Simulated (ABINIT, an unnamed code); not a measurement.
# ZrSe2 (P-3m1): zone-centre phonons, part 3 of 3

Aim: the zone-centre modes of ZrSe2 (P-3m1).

ABINIT 10.8.3; DFT LDA, scalar-relativistic, plane waves, JTH PAW pseudopotentials.

So far. Step 2 (Relaxation): The volume changes by -0.3 % from the cell with which this run began. Step 4 (Zone-centre response): The acoustic modes at Γ come out as far as 1.4 cm⁻¹ from zero, where they should vanish, a small numerical error. The relaxed cell has a = 3.689, c = 5.950 Å (conventional setting).

## 5. Zone-centre analysis

anaddb reads the merged derivatives and imposes the acoustic sum rule.

Contents of anaddb.abi:

```
ddb_filepath "gamma_DDB"
output_file "anaddb.abo"
outdata_prefix "anaddb"
asr 1
chneut 1
enunit 2
eivec 1
nph1l 1
qph1l 0.0 0.0 0.0 1.0
```

Contents of mrgddb.in:

```
gamma_DDB
merged
1
dfpt_gammao_DDB
```

Launch:

```
> mrgddb < mrgddb.in > mrgddb.log
> OMP_NUM_THREADS=1 anaddb anaddb.abi > anaddb.log
```

anaddb.abo, the main output file:

```text
-outvars_anaddb: echo values of input variables ----------------------

 Miscellaneous information :
      enunit         2
       eivec         1
         asr         1
 First list of wavevector (reduced coord.) :
       nph1l         1
       qph1l
                     0.00000000E+00  0.00000000E+00  0.00000000E+00    1.000E+00

================================================================================

 read the DDB information and perform some checks

  ==== Info on the Cryst% object ====
 Real(R)+Recip(G) space primitive vectors, cartesian coordinates (Bohr,Bohr^-1):
 R(1)=  6.9704066  0.0000000  0.0000000  G(1)=  0.1434637  0.0828288  0.0000000
 R(2)= -3.4852033  6.0365492  0.0000000  G(2)=  0.0000000  0.1656576  0.0000000
 R(3)=  0.0000000  0.0000000 11.2433630  G(3)=  0.0000000  0.0000000  0.0889414
 Unit cell volume ucvol=  4.7308926E+02 bohr^3
 Angles (23,13,12)=  9.00000000E+01  9.00000000E+01  1.20000000E+02 degrees
 Time-reversal symmetry is present
 Reduced atomic positions [iatom, xred, symbol]:
    1)    0.0000000  0.0000000  0.0000000  Zr
    2)    0.6666667  0.3333333  0.7332368  Se
    3)    0.3333333  0.6666667  0.2667632  Se

 DDB file with 1 blocks has been read.

================================================================================

 Treat the first list of vectors

  Phonon wavevector (reduced coordinates) :  0.00000  0.00000  0.00000
 Phonon energies in Hartree :
   0.000000E+00  0.000000E+00  0.000000E+00  5.661333E-04  5.661333E-04
   6.637184E-04  6.637184E-04  8.901991E-04  1.159050E-03
 Phonon energies in meV     :
-  0.000000E+00  0.000000E+00  0.000000E+00  1.540527E+01  1.540527E+01
-  1.806070E+01  1.806070E+01  2.422355E+01  3.153936E+01
 Phonon frequencies in cm-1    :
-  0.000000E+00  0.000000E+00  0.000000E+00  1.242519E+02  1.242519E+02
-  1.456694E+02  1.456694E+02  1.953761E+02  2.543821E+02
 Phonon frequencies in Thz     :
-  0.000000E+00  0.000000E+00  0.000000E+00  3.724978E+00  3.724978E+00
-  4.367057E+00  4.367057E+00  5.857229E+00  7.626182E+00
 Phonon energies in Kelvin  :
-  0.000000E+00  0.000000E+00  0.000000E+00  1.787708E+02  1.787708E+02
-  2.095857E+02  2.095857E+02  2.811026E+02  3.659990E+02

 Eigendisplacements
 (will be given, for each mode : in cartesian coordinates
   for each atom the real part of the displacement vector,
   then the imaginary part of the displacement vector - absolute values smaller than 1.0d-7 are set to zero)
  Mode number    1   Energy    0.000000E+00
 Attention : low frequency mode.
   (Could be unstable or acoustic mode)
-  1  0.00000000E+00  0.00000000E+00  1.48386561E-03
-     0.00000000E+00  0.00000000E+00  0.00000000E+00
-  2  0.00000000E+00  0.00000000E+00  1.48386649E-03
-     0.00000000E+00  0.00000000E+00  0.00000000E+00
-  3  0.00000000E+00  0.00000000E+00  1.48386649E-03
-     0.00000000E+00  0.00000000E+00  0.00000000E+00
  Mode number    2   Energy    0.000000E+00
 Attention : low frequency mode.
   (Could be unstable or acoustic mode)
-  1  0.00000000E+00 -1.48386444E-03  0.00000000E+00
-     0.00000000E+00  0.00000000E+00  0.00000000E+00
-  2  0.00000000E+00 -1.48386716E-03  0.00000000E+00
-     0.00000000E+00  0.00000000E+00  0.00000000E+00
-  3  0.00000000E+00 -1.48386716E-03  0.00000000E+00
-     0.00000000E+00  0.00000000E+00  0.00000000E+00
  Mode number    3   Energy    0.000000E+00
 Attention : low frequency mode.
   (Could be unstable or acoustic mode)
-  1  1.48386444E-03  0.00000000E+00  0.00000000E+00
-     0.00000000E+00  0.00000000E+00  0.00000000E+00
-  2  1.48386716E-03  0.00000000E+00  0.00000000E+00
-     0.00000000E+00  0.00000000E+00  0.00000000E+00
-  3  1.48386716E-03  0.00000000E+00  0.00000000E+00
-     0.00000000E+00  0.00000000E+00  0.00000000E+00
  Mode number    4   Energy    5.661333E-04
-  1  0.00000000E+00  1.95235611E-03  0.00000000E+00
-     0.00000000E+00  0.00000000E+00  0.00000000E+00
-  2  0.00000000E+00 -1.12779513E-03  0.00000000E+00
-     0.00000000E+00  0.00000000E+00  0.00000000E+00
-  3  0.00000000E+00 -1.12779513E-03  0.00000000E+00
-     0.00000000E+00  0.00000000E+00  0.00000000E+00
  Mode number    5   Energy    5.661333E-04
-  1  1.95235611E-03  0.00000000E+00  0.00000000E+00
-     0.00000000E+00  0.00000000E+00  0.00000000E+00
-  2 -1.12779513E-03  0.00000000E+00  0.00000000E+00
-     0.00000000E+00  0.00000000E+00  0.00000000E+00
-  3 -1.12779513E-03  0.00000000E+00  0.00000000E+00
-     0.00000000E+00  0.00000000E+00  0.00000000E+00
  Mode number    6   Energy    6.637184E-04
-  1  0.00000000E+00  0.00000000E+00  0.00000000E+00
-     0.00000000E+00  0.00000000E+00  0.00000000E+00
-  2  0.00000000E+00  1.86380890E-03  0.00000000E+00
-     0.00000000E+00  0.00000000E+00  0.00000000E+00
-  3  0.00000000E+00 -1.86380890E-03  0.00000000E+00
-     0.00000000E+00  0.00000000E+00  0.00000000E+00
  Mode number    7   Energy    6.637184E-04
-  1  0.00000000E+00  0.00000000E+00  0.00000000E+00
-     0.00000000E+00  0.00000000E+00  0.00000000E+00
-  2  1.86380890E-03  0.00000000E+00  0.00000000E+00
-     0.00000000E+00  0.00000000E+00  0.00000000E+00
-  3 -1.86380890E-03  0.00000000E+00  0.00000000E+00
-     0.00000000E+00  0.00000000E+00  0.00000000E+00
  Mode number    8   Energy    8.901991E-04
;  1  0.00000000E+00  0.00000000E+00  0.00000000E+00
;     0.00000000E+00  0.00000000E+00  0.00000000E+00
;  2  0.00000000E+00  0.00000000E+00  1.86380890E-03
;     0.00000000E+00  0.00000000E+00  0.00000000E+00
;  3  0.00000000E+00  0.00000000E+00 -1.86380890E-03
;     0.00000000E+00  0.00000000E+00  0.00000000E+00
  Mode number    9   Energy    1.159050E-03
;  1  0.00000000E+00  0.00000000E+00  1.95235523E-03
;     0.00000000E+00  0.00000000E+00  0.00000000E+00
;  2  0.00000000E+00  0.00000000E+00 -1.12779602E-03
;     0.00000000E+00  0.00000000E+00  0.00000000E+00
;  3  0.00000000E+00  0.00000000E+00 -1.12779602E-03
;     0.00000000E+00  0.00000000E+00  0.00000000E+00

 Analysis of degeneracies and characters (maximum tolerance=1.00E-06 a.u.)
 For each vibration mode, or group of modes if degenerate,
 the characters are given for each symmetry operation (see the list in the log file).
 Symmetry characters of vibration mode #   1
       degenerate with vibration modes #   2 to    3
  3.0 -3.0  1.0 -1.0  0.0 -0.0  1.0 -1.0  0.0 -0.0  1.0 -1.0
 Symmetry characters of vibration mode #   4
        degenerate with vibration mode #   5
  2.0 -2.0  0.0  0.0 -1.0  1.0 -0.0  0.0 -1.0  1.0 -0.0  0.0
 Symmetry characters of vibration mode #   6
        degenerate with vibration mode #   7
  2.0  2.0 -0.0 -0.0 -1.0 -1.0  0.0  0.0 -1.0 -1.0  0.0  0.0
 Symmetry characters of vibration mode #   8
  1.0  1.0  1.0  1.0  1.0  1.0  1.0  1.0  1.0  1.0  1.0  1.0
 Symmetry characters of vibration mode #   9
  1.0 -1.0  1.0 -1.0  1.0 -1.0  1.0 -1.0  1.0 -1.0  1.0 -1.0
-
```

This step gave:

| Item | Value |
| --- | --- |
| lowest optical zone-centre mode | 124.2 cm⁻¹ |

No LO-TO term; unit eigenvectors of the mass-weighted matrix, from anaddb's displacements. Modes at Γ, with each element's share of the kinetic energy:

| mode | frequency (cm⁻¹) | Zr % | Se % |
| --- | --- | --- | --- |
| 1 | 0.0 | 37 | 63 |
| 2 | 0.0 | 37 | 63 |
| 3 | 0.0 | 37 | 63 |
| 4 | 124.3 | 63 | 37 |
| 5 | 124.3 | 63 | 37 |
| 6 | 145.7 | 0 | 100 |
| 7 | 145.7 | 0 | 100 |
| 8 | 195.4 | 0 | 100 |
| 9 | 254.4 | 63 | 37 |

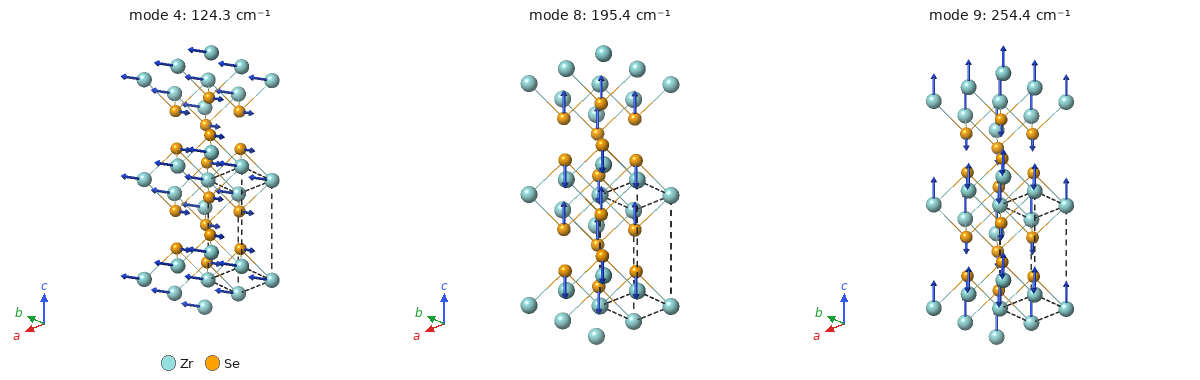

Displacement patterns of modes 4, 8 and 9 at Γ; arrows are exaggerated. Bonds to atoms that aren't drawn are left out. 2×2×2 cells are drawn. Some periodic images of atoms are drawn too.

The rule moves no optical mode by more than 0.1 cm⁻¹.

## 6. Sum rules set otherwise (asr 0)

Without the rule the raw error of the acoustic modes shows.

Changes to anaddb.abi since step 5:

```diff
@@ -3,4 +3,4 @@
 outdata_prefix "anaddb"
-asr 1
-chneut 1
+asr 0
+chneut 0
 enunit 2
```

mrgddb.in is that of step 5.

anaddb.abo, the main output file:

```text
-outvars_anaddb: echo values of input variables ----------------------

 Miscellaneous information :
      enunit         2
       eivec         1
      chneut         0
 First list of wavevector (reduced coord.) :
       nph1l         1
       qph1l
                     0.00000000E+00  0.00000000E+00  0.00000000E+00    1.000E+00

================================================================================

 read the DDB information and perform some checks

  ==== Info on the Cryst% object ====
 Real(R)+Recip(G) space primitive vectors, cartesian coordinates (Bohr,Bohr^-1):
 R(1)=  6.9704066  0.0000000  0.0000000  G(1)=  0.1434637  0.0828288  0.0000000
 R(2)= -3.4852033  6.0365492  0.0000000  G(2)=  0.0000000  0.1656576  0.0000000
 R(3)=  0.0000000  0.0000000 11.2433630  G(3)=  0.0000000  0.0000000  0.0889414
 Unit cell volume ucvol=  4.7308926E+02 bohr^3
 Angles (23,13,12)=  9.00000000E+01  9.00000000E+01  1.20000000E+02 degrees
 Time-reversal symmetry is present
 Reduced atomic positions [iatom, xred, symbol]:
    1)    0.0000000  0.0000000  0.0000000  Zr
    2)    0.6666667  0.3333333  0.7332368  Se
    3)    0.3333333  0.6666667  0.2667632  Se

 DDB file with 1 blocks has been read.

================================================================================

 Treat the first list of vectors

  Phonon wavevector (reduced coordinates) :  0.00000  0.00000  0.00000
 Phonon energies in Hartree :
   4.214335E-06  6.559869E-06  6.559869E-06  5.661548E-04  5.661548E-04
   6.637700E-04  6.637700E-04  8.901869E-04  1.159070E-03
 Phonon energies in meV     :
-  1.146779E-01  1.785031E-01  1.785031E-01  1.540586E+01  1.540586E+01
-  1.806210E+01  1.806210E+01  2.422322E+01  3.153990E+01
 Phonon frequencies in cm-1    :
-  9.249396E-01  1.439725E+00  1.439725E+00  1.242566E+02  1.242566E+02
-  1.456807E+02  1.456807E+02  1.953734E+02  2.543865E+02
 Phonon frequencies in Thz     :
-  2.772899E-02  4.316186E-02  4.316187E-02  3.725120E+00  3.725120E+00
-  4.367397E+00  4.367397E+00  5.857149E+00  7.626314E+00
 Phonon energies in Kelvin  :
-  1.330782E+00  2.071443E+00  2.071443E+00  1.787776E+02  1.787776E+02
-  2.096020E+02  2.096020E+02  2.810988E+02  3.660054E+02

 Eigendisplacements
 (will be given, for each mode : in cartesian coordinates
   for each atom the real part of the displacement vector,
   then the imaginary part of the displacement vector - absolute values smaller than 1.0d-7 are set to zero)
  Mode number    1   Energy    4.214335E-06
 Attention : low frequency mode.
   (Could be unstable or acoustic mode)
;  1  0.00000000E+00  0.00000000E+00  1.48379031E-03
;     0.00000000E+00  0.00000000E+00  0.00000000E+00
;  2  0.00000000E+00  0.00000000E+00  1.48390999E-03
;     0.00000000E+00  0.00000000E+00  0.00000000E+00
;  3  0.00000000E+00  0.00000000E+00  1.48390999E-03
;     0.00000000E+00  0.00000000E+00  0.00000000E+00
  Mode number    2   Energy    6.559869E-06
 Attention : low frequency mode.
   (Could be unstable or acoustic mode)
-  1  0.00000000E+00 -1.48406866E-03  0.00000000E+00
-     0.00000000E+00  0.00000000E+00  0.00000000E+00
-  2  0.00000000E+00 -1.48374918E-03  0.00000000E+00
-     0.00000000E+00  0.00000000E+00  0.00000000E+00
-  3  0.00000000E+00 -1.48374918E-03  0.00000000E+00
-     0.00000000E+00  0.00000000E+00  0.00000000E+00
  Mode number    3   Energy    6.559869E-06
 Attention : low frequency mode.
   (Could be unstable or acoustic mode)
-  1  1.48406866E-03  0.00000000E+00  0.00000000E+00
-     0.00000000E+00  0.00000000E+00  0.00000000E+00
-  2  1.48374918E-03  0.00000000E+00  0.00000000E+00
-     0.00000000E+00  0.00000000E+00  0.00000000E+00
-  3  1.48374918E-03  0.00000000E+00  0.00000000E+00
-     0.00000000E+00  0.00000000E+00  0.00000000E+00
  Mode number    4   Energy    5.661548E-04
-  1  0.00000000E+00  1.95220088E-03  0.00000000E+00
-     0.00000000E+00  0.00000000E+00  0.00000000E+00
-  2  0.00000000E+00 -1.12795034E-03  0.00000000E+00
-     0.00000000E+00  0.00000000E+00  0.00000000E+00
-  3  0.00000000E+00 -1.12795034E-03  0.00000000E+00
-     0.00000000E+00  0.00000000E+00  0.00000000E+00
  Mode number    5   Energy    5.661548E-04
-  1  1.95220088E-03  0.00000000E+00  0.00000000E+00
-     0.00000000E+00  0.00000000E+00  0.00000000E+00
-  2 -1.12795034E-03  0.00000000E+00  0.00000000E+00
-     0.00000000E+00  0.00000000E+00  0.00000000E+00
-  3 -1.12795034E-03  0.00000000E+00  0.00000000E+00
-     0.00000000E+00  0.00000000E+00  0.00000000E+00
  Mode number    6   Energy    6.637700E-04
-  1  0.00000000E+00  0.00000000E+00  0.00000000E+00
-     0.00000000E+00  0.00000000E+00  0.00000000E+00
-  2  0.00000000E+00 -1.86380890E-03  0.00000000E+00
-     0.00000000E+00  0.00000000E+00  0.00000000E+00
-  3  0.00000000E+00  1.86380890E-03  0.00000000E+00
-     0.00000000E+00  0.00000000E+00  0.00000000E+00
  Mode number    7   Energy    6.637700E-04
-  1  0.00000000E+00  0.00000000E+00  0.00000000E+00
-     0.00000000E+00  0.00000000E+00  0.00000000E+00
-  2  1.86380890E-03  0.00000000E+00  0.00000000E+00
-     0.00000000E+00  0.00000000E+00  0.00000000E+00
-  3 -1.86380890E-03  0.00000000E+00  0.00000000E+00
-     0.00000000E+00  0.00000000E+00  0.00000000E+00
  Mode number    8   Energy    8.901869E-04
;  1  0.00000000E+00  0.00000000E+00  0.00000000E+00
;     0.00000000E+00  0.00000000E+00  0.00000000E+00
;  2  0.00000000E+00  0.00000000E+00  1.86380890E-03
;     0.00000000E+00  0.00000000E+00  0.00000000E+00
;  3  0.00000000E+00  0.00000000E+00 -1.86380890E-03
;     0.00000000E+00  0.00000000E+00  0.00000000E+00
  Mode number    9   Energy    1.159070E-03
;  1  0.00000000E+00  0.00000000E+00  1.95241245E-03
;     0.00000000E+00  0.00000000E+00  0.00000000E+00
;  2  0.00000000E+00  0.00000000E+00 -1.12773879E-03
;     0.00000000E+00  0.00000000E+00  0.00000000E+00
;  3  0.00000000E+00  0.00000000E+00 -1.12773879E-03
;     0.00000000E+00  0.00000000E+00  0.00000000E+00

 Analysis of degeneracies and characters (maximum tolerance=1.00E-06 a.u.)
 For each vibration mode, or group of modes if degenerate,
 the characters are given for each symmetry operation (see the list in the log file).
 Symmetry characters of vibration mode #   1
  1.0 -1.0  1.0 -1.0  1.0 -1.0  1.0 -1.0  1.0 -1.0  1.0 -1.0
 Symmetry characters of vibration mode #   2
        degenerate with vibration mode #   3
  2.0 -2.0  0.0  0.0 -1.0  1.0  0.0 -0.0 -1.0  1.0 -0.0  0.0
 Symmetry characters of vibration mode #   4
        degenerate with vibration mode #   5
  2.0 -2.0  0.0 -0.0 -1.0  1.0  0.0 -0.0 -1.0  1.0 -0.0  0.0
 Symmetry characters of vibration mode #   6
        degenerate with vibration mode #   7
  2.0  2.0  0.0  0.0 -1.0 -1.0  0.0  0.0 -1.0 -1.0 -0.0 -0.0
 Symmetry characters of vibration mode #   8
  1.0  1.0  1.0  1.0  1.0  1.0  1.0  1.0  1.0  1.0  1.0  1.0
 Symmetry characters of vibration mode #   9
  1.0 -1.0  1.0 -1.0  1.0 -1.0  1.0 -1.0  1.0 -1.0  1.0 -1.0
-
```

Read from the output:

| Item | Value |
| --- | --- |
| lowest optical zone-centre mode | 124.3 cm⁻¹ |

Zone-centre frequencies as printed; negative means imaginary. Modes:

| mode | frequency (cm⁻¹) |
| --- | --- |
| 1 | 0.92 |
| 2 | 1.44 |
| 3 | 1.44 |
| 4 | 124.3 |
| 5 | 124.3 |
| 6 | 145.7 |
| 7 | 145.7 |
| 8 | 195.4 |
| 9 | 254.4 |

## 7. Summary of results

```yaml
space_group_after_relaxation: P-3m1
volume_per_atom: 23.4 Å³
highest_optical_zone_centre_mode_no_lo_to_term: 254.4 cm⁻¹
lowest_optical_zone_centre_mode: 124.2 cm⁻¹
imaginary_optical_modes_at_the_zone_centre_no_q_mesh_in_this_session: none
```

**Reading.** At the LDA level the optical modes of ZrSe2 (P-3m1) at the zone centre run from 124 to 254 cm⁻¹. These are harmonic frequencies at zero temperature: anharmonic shifts and linewidths and thermal expansion are left out. In a metal the frequencies hang on the k mesh and the smearing, most of all near Kohn anomalies. The structure comes from a database by way of an earlier relaxation and need not be the phase that is stable at ambient conditions.

[Host names and launcher messages were left out of these logs when they were recorded.]

[Logs are printed without paths, hosts, clocks, repeated set-up lines and the standing remarks that a program may print on its own settings, such as how far it seeks lower states.]

[Hosts, paths, dates, database ids (printed as entryN), source tags and the programs' standing remarks are cut or masked in the printed files.]
